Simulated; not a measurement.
# Which axis? Three views of ScBr₃

ScBr₃ in the hexagonal space group P6₃/mmc, a = 10.070 Å and c = 3.469 Å. This is the relaxed structure, by PBEsol.

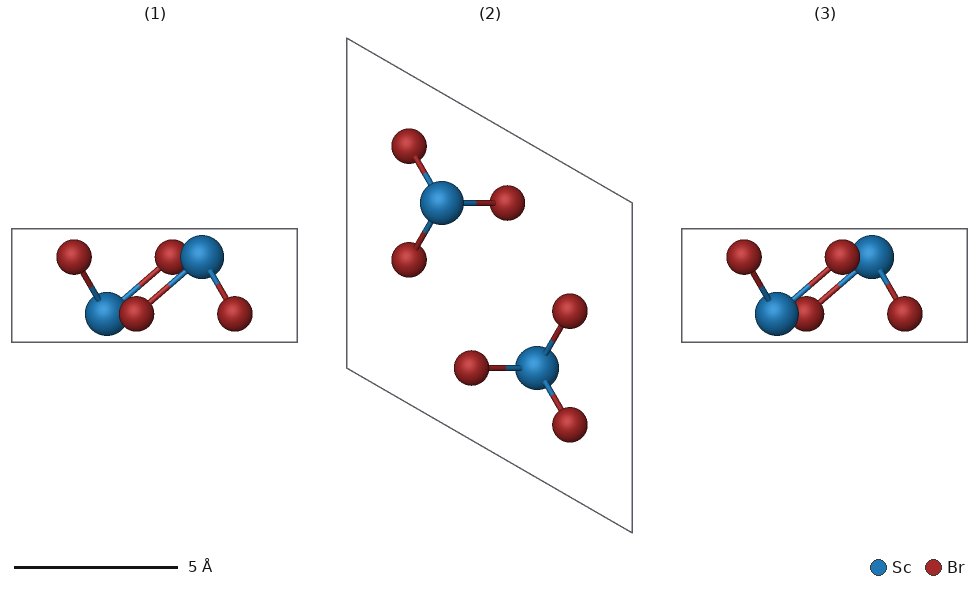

## Questions

1. Which panel looks down c?

## Answers

1. Panel (2). Down c the outline of a hexagonal cell is a rhombus with angles of 60° and 120°, 10.07 Å on a side. The other two show rectangles of 8.72 by 3.47 Å, since a and b make an angle of 120° and so one of them is seen foreshortened.

The structure is taken as given: this run doesn't tell whether it is the form that the compound takes at room conditions.

The run (cell relaxation, PBEsol, ScBr3, 8 atoms, k-mesh 3×3×8, cutoff 420 eV) took 78 s on 1 thread of Arm Neoverse V2, shared host.
